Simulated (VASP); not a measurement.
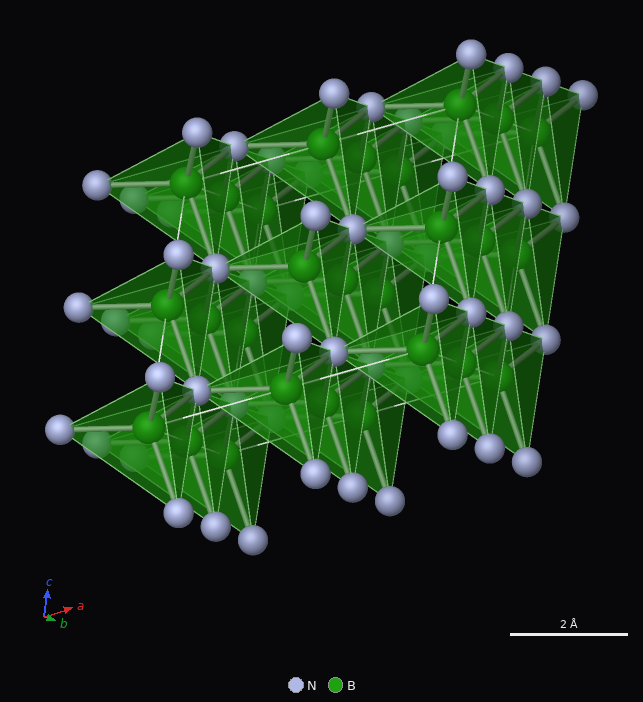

*The structure (polyhedral view of the cell of the calculation, seen at an oblique angle; polyhedra are completed across the faces of the cell).*

**BN: single-point calculation (part 1 of 2)**

- system: BN (F-43m, 16 atoms in the cell)
- method: Kohn-Sham DFT of a periodic cell, LDA, VASP PAW LDA potentials, recommended, no spin polarisation (VASP 6.6.1)

The structure derives from a Materials Project entry. It belongs to a series of runs on one base structure; here: grid = ENCUT=400 dk=0.45 cell=2x2x2 ISMEAR=0 SIGMA=0.05 LREAL=Auto EDIFF=1e-06.

### INCAR
```
SYSTEM = BN
PREC = Accurate
ENCUT = 400
EDIFF = 1E-6
ISMEAR = 0
SIGMA = 0.05
LREAL = Auto
LASPH = .True.
NELM = 120
ALGO = Fast
ISIF = 2
LWAVE = .False.
LCHARG = .False.
NBANDS = 40
```

### KPOINTS
```
regular mesh
0
Gamma
  4 4 4
  0 0 0
```

### POSCAR
```
BN
1.0
    0.0000000000      3.6260020000      3.6260020000
    3.6260020000      0.0000000000      3.6260020000
    3.6260020000      3.6260020000      0.0000000000
N B
8 8
Direct
    0.1250000000      0.1250000000      0.1250000000
    0.1250000000      0.1250000000      0.6250000000
    0.1250000000      0.6250000000      0.1250000000
    0.1250000000      0.6250000000      0.6250000000
    0.6250000000      0.1250000000      0.1250000000
    0.6250000000      0.1250000000      0.6250000000
    0.6250000000      0.6250000000      0.1250000000
    0.6250000000      0.6250000000      0.6250000000
    0.0000000000      0.0000000000      0.0000000000
    0.0000000000      0.0000000000      0.5000000000
    0.0000000000      0.5000000000      0.0000000000
    0.0000000000      0.5000000000      0.5000000000
    0.5000000000      0.0000000000      0.0000000000
    0.5000000000      0.0000000000      0.5000000000
    0.5000000000      0.5000000000      0.0000000000
    0.5000000000      0.5000000000      0.5000000000
```

Run on 1 thread of Intel Xeon @ 2.50GHz (Skylake/Cascade Lake), 144 GiB of memory available, shared host.

Launched with:
```bash
cat potpaw_LDA.64/N/POTCAR potpaw_LDA.64/B/POTCAR > POTCAR
mpirun -np 1 vasp_std > vasp.out
```

### OSZICAR
```
N       E                     dE             d eps       ncg     rms          rms(c)
DAV:   1     0.206424486252E+03    0.20642E+03   -0.29914E+04   640   0.128E+03
DAV:   2    -0.152071736283E+03   -0.35850E+03   -0.34554E+03   824   0.281E+02
DAV:   3    -0.163834691109E+03   -0.11763E+02   -0.11719E+02   768   0.564E+01
DAV:   4    -0.163963472813E+03   -0.12878E+00   -0.12857E+00   776   0.599E+00
DAV:   5    -0.163965492528E+03   -0.20197E-02   -0.20193E-02   760   0.665E-01    0.183E+01
RMM:   6    -0.156012714854E+03    0.79528E+01   -0.21990E+01   645   0.207E+01    0.864E+00
RMM:   7    -0.155514609347E+03    0.49811E+00   -0.58344E+00   658   0.966E+00    0.539E+00
RMM:   8    -0.155655789947E+03   -0.14118E+00   -0.48872E+00   645   0.991E+00    0.406E+00
RMM:   9    -0.155199710274E+03    0.45608E+00   -0.79613E-01   680   0.460E+00    0.140E+00
RMM:  10    -0.155186158357E+03    0.13552E-01   -0.53697E-01   717   0.305E+00    0.330E-01
RMM:  11    -0.155185714333E+03    0.44402E-03   -0.33996E-02   736   0.901E-01    0.157E-01
RMM:  12    -0.155186536376E+03   -0.82204E-03   -0.59401E-03   761   0.265E-01    0.212E-01
RMM:  13    -0.155186375470E+03    0.16091E-03   -0.44808E-04   744   0.921E-02    0.198E-01
RMM:  14    -0.155185453669E+03    0.92180E-03   -0.40201E-03   730   0.269E-01    0.160E-02
RMM:  15    -0.155185480742E+03   -0.27073E-04   -0.16500E-04   745   0.767E-02    0.177E-02
RMM:  16    -0.155185477906E+03    0.28351E-05   -0.68997E-05   750   0.341E-02    0.289E-03
RMM:  17    -0.155185478615E+03   -0.70852E-06   -0.75168E-06   643   0.130E-02
   1 F= -.15518548E+03 E0= -.15518548E+03  d E =-.229572E-13
```

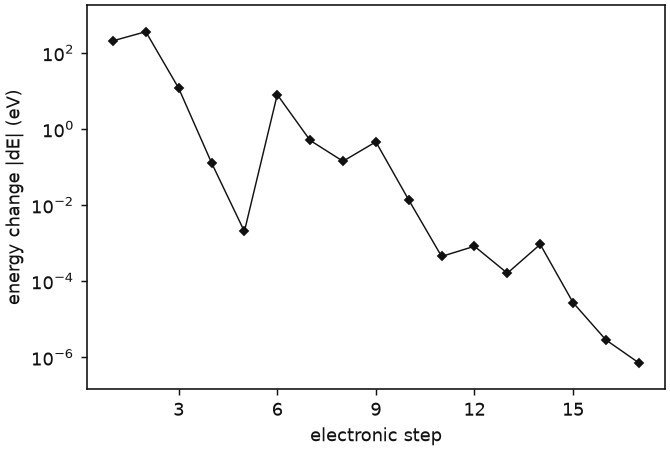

*Convergence of the self-consistent field: energy change |dE| against the electronic step.*

It takes 17 electronic steps. The density is held fixed in the first few steps, and dE rises again when its update begins.

### Parts of OUTCAR
```
SYSTEM = BN
   PREC = Accurate
   ENCUT = 400
   EDIFF = 1E-6
   ISMEAR = 0
   LREAL = Auto
   LASPH = .True.
   NELM = 120
   ISIF = 2

 Found      8 irreducible k-points:

 Following reciprocal coordinates:
            Coordinates               Weight
  0.000000  0.000000  0.000000      1.000000
  0.250000  0.000000  0.000000      8.000000
  0.500000  0.000000  0.000000      4.000000
  0.250000  0.250000  0.000000      6.000000
  0.500000  0.250000  0.000000     24.000000
 -0.250000  0.250000  0.000000     12.000000
   k-points           NKPTS =      8   k-points in BZ     NKDIM =      8   number of bands    NBANDS=     40
   number of dos      NEDOS =    301   number of ions     NIONS =     16
   total plane-waves  NPLWV =  46656
   dimension x,y,z NGX =    36 NGY =   36 NGZ =   36
   dimension x,y,z NGXF=    72 NGYF=   72 NGZF=   72
   ions per type =               8   8
   NGX,Y,Z   is equivalent  to a cutoff of  11.67, 11.67, 11.67 a.u.
   NGXF,Y,Z  is equivalent  to a cutoff of  23.34, 23.34, 23.34 a.u.
 SYSTEM =  BN
   PREC   = accura    normal or accurate (medium, high low for compatibility)
   ISTART =      0    job   : 0-new  1-cont  2-samecut
   ICHARG =      2    charge: 1-file 2-atom 10-const
   ISPIN  =      1    spin polarized calculation?
   LNONCOLLINEAR =      F non collinear calculations
   LSORBIT =      F    spin-orbit coupling
   LASPH  =      T    aspherical Exc in radial PAW
   ENCUT  =  400.0 eV  29.40 Ry    5.42 a.u.   8.36  8.36  8.36*2*pi/ulx,y,z
   NELM   =    120;   NELMIN=  2; NELMDL= -5     # of ELM steps
   EDIFF  = 0.1E-05   stopping-criterion for ELM
   LREAL  =      T    real-space projection
   EDIFFG = 0.1E-04   stopping-criterion for IOM
   NSW    =      0    number of steps for IOM
   IBRION =     -1    ionic relax: 0-MD 1-quasi-New 2-CG
   NFREE  =      0    steps in history (QN), initial steepest desc. (CG)
   ISIF   =      2    stress and relaxation
   ISYM   =      2    0-nonsym 1-usesym 2-fastsym
   POTIM  = 0.5000    time-step for ionic-motion
   TEBEG  =    0.0;   TEEND  =   0.0 temperature during run
   PSTRESS=    0.0 pullay stress
   NELECT =      64.0000    total number of electrons
   NUPDOWN=      -1.0000    fix difference up-down
   EMIN   =  10.00;   EMAX   =-10.00  energy-range for DOS
   EFERMI =   0.00;   METHOD = LEGACY
   ISMEAR =     0;   SIGMA  =   0.05  broadening in eV -4-tet -1-fermi 0-gaus
   EFERMI_NEDOS =   21; number of points for ismear=-14 and -15
   IALGO  =     68    algorithm
   IMIX   =      4    mixing-type and parameters
     AMIX     =   0.40;   BMIX     =  1.00
     AMIX_MAG =   1.60;   BMIX_MAG =  1.00
  volume/ion in A,a.u.               =       5.96        40.22
  Fermi-wavevector in a.u.,A,eV,Ry     =   1.433387  2.708709 27.954506  2.054598
  Thomas-Fermi vector in A             =   2.552911
   LORBIT       =      0    0 simple, 1 ext, 2 COOP (PROOUT), +10 PAW based schemes
   GGA     = CA    functional components
   LHFCALC =     F    Hartree Fock is set to
   AEXX    =    0.0000 exact exchange contribution
   IVDW    =     0    specifies the selected vdW correction
   LEPSILON=     F    determine dielectric tensor
   LRPA    =     F    only Hartree local field effects (RPA)
 non-spin polarized calculation
 RMM-DIIS sequential band-by-band and
 Gauss-broadening in eV      SIGMA  =   0.05
  energy-cutoff  :      400.00
  volume of cell :       95.35
 maximum number of plane-waves:      1759
 NGX is ok and might be reduce to    36
   NGX = 17   NGY = 17   NGZ = 17

 number of electron      63.9999993 magnetization

 Free energy of the ion-electron system (eV)
  ---------------------------------------------------
  ext. energy  EPLUGINS =         0.00000000
  ---------------------------------------------------
  free energy    TOTEN  =      -155.18547861 eV

  energy without entropy =     -155.18547861  energy(sigma->0) =     -155.18547861

 E-fermi :   7.5592     XC(G=0): -13.0612     alpha+bet :-16.8993

 val. band max:        7.3102912034   @ k =   0.0000   0.0000   0.0000
 cond. band min:      11.6070628608   @ k =   0.0000   0.0000   0.0000
 fundamental gap:      4.2967716574
 Fermi energy:         7.5591720842

 k-point     1 :       0.0000    0.0000    0.0000
  band No.  band energies     occupation
      1     -12.6937      2.00000
      2      -8.4577      2.00000
      3      -8.4577      2.00000
      4      -8.4577      2.00000
      5      -8.4577      2.00000
      6      -7.0935      2.00000
      7      -7.0935      2.00000
      8      -7.0935      2.00000
      9      -3.3585      2.00000
     10      -3.3585      2.00000
     11      -3.3585      2.00000
     12      -3.3585      2.00000
     13      -1.5539      2.00000
     14      -1.5539      2.00000
     15      -1.5539      2.00000
     16       2.3912      2.00000
     17       2.3912      2.00000
     18       2.3912      2.00000
     19       2.3912      2.00000
     20       2.3912      2.00000
     21       2.3912      2.00000
     22       5.3424      2.00000
     23       5.3424      2.00000
     24       5.3424      2.00000
     25       5.3424      2.00000
     26       5.3424      2.00000
     27       5.3424      2.00000
     28       5.3424      2.00000
     29       5.3424      2.00000
     30       7.3103      2.00000
     31       7.3103      2.00000
     32       7.3103      2.00000
     33      11.6071      0.00000
     34      11.6071      0.00000
     35      11.6071      0.00000
     36      15.9237      0.00000
     37      15.9240      0.00000
     38      15.9280      0.00000
     39      16.3719      0.00000
     40      16.3750      0.00000

 k-point     2 :       0.2500    0.0000    0.0000
  band No.  band energies     occupation
      1     -12.3174      2.00000
      2      -9.5914      2.00000
      3      -8.3668      2.00000
      4      -8.3668      2.00000
      5      -8.3668      2.00000
      6      -7.4503      2.00000
      7      -7.4503      2.00000
      8      -7.4503      2.00000
      9      -2.7977      2.00000
     10      -2.7977      2.00000
     11      -2.7977      2.00000
     12      -1.5817      2.00000
     13      -0.9162      2.00000
     14      -0.9162      2.00000
     15      -0.9162      2.00000
     16       1.5669      2.00000
     17       1.5669      2.00000
     18       1.5669      2.00000
     19       2.7262      2.00000
     20       2.7262      2.00000
     21       2.7262      2.00000
     22       4.2685      2.00000
     23       4.2685      2.00000
     24       4.2685      2.00000
     25       4.7697      2.00000
     26       4.7697      2.00000
     27       4.7697      2.00000
     28       5.4229      2.00000
     29       5.5584      2.00000
     30       5.5584      2.00000
     31       6.9061      2.00000
     32       6.9061      2.00000
     33      12.7343      0.00000
     34      12.7343      0.00000
     35      12.7343      0.00000
     36      16.3121      0.00000
     37      16.4877      0.00000
     38      16.4972      0.00000
     39      16.5997      0.00000
     40      16.6074      0.00000
```
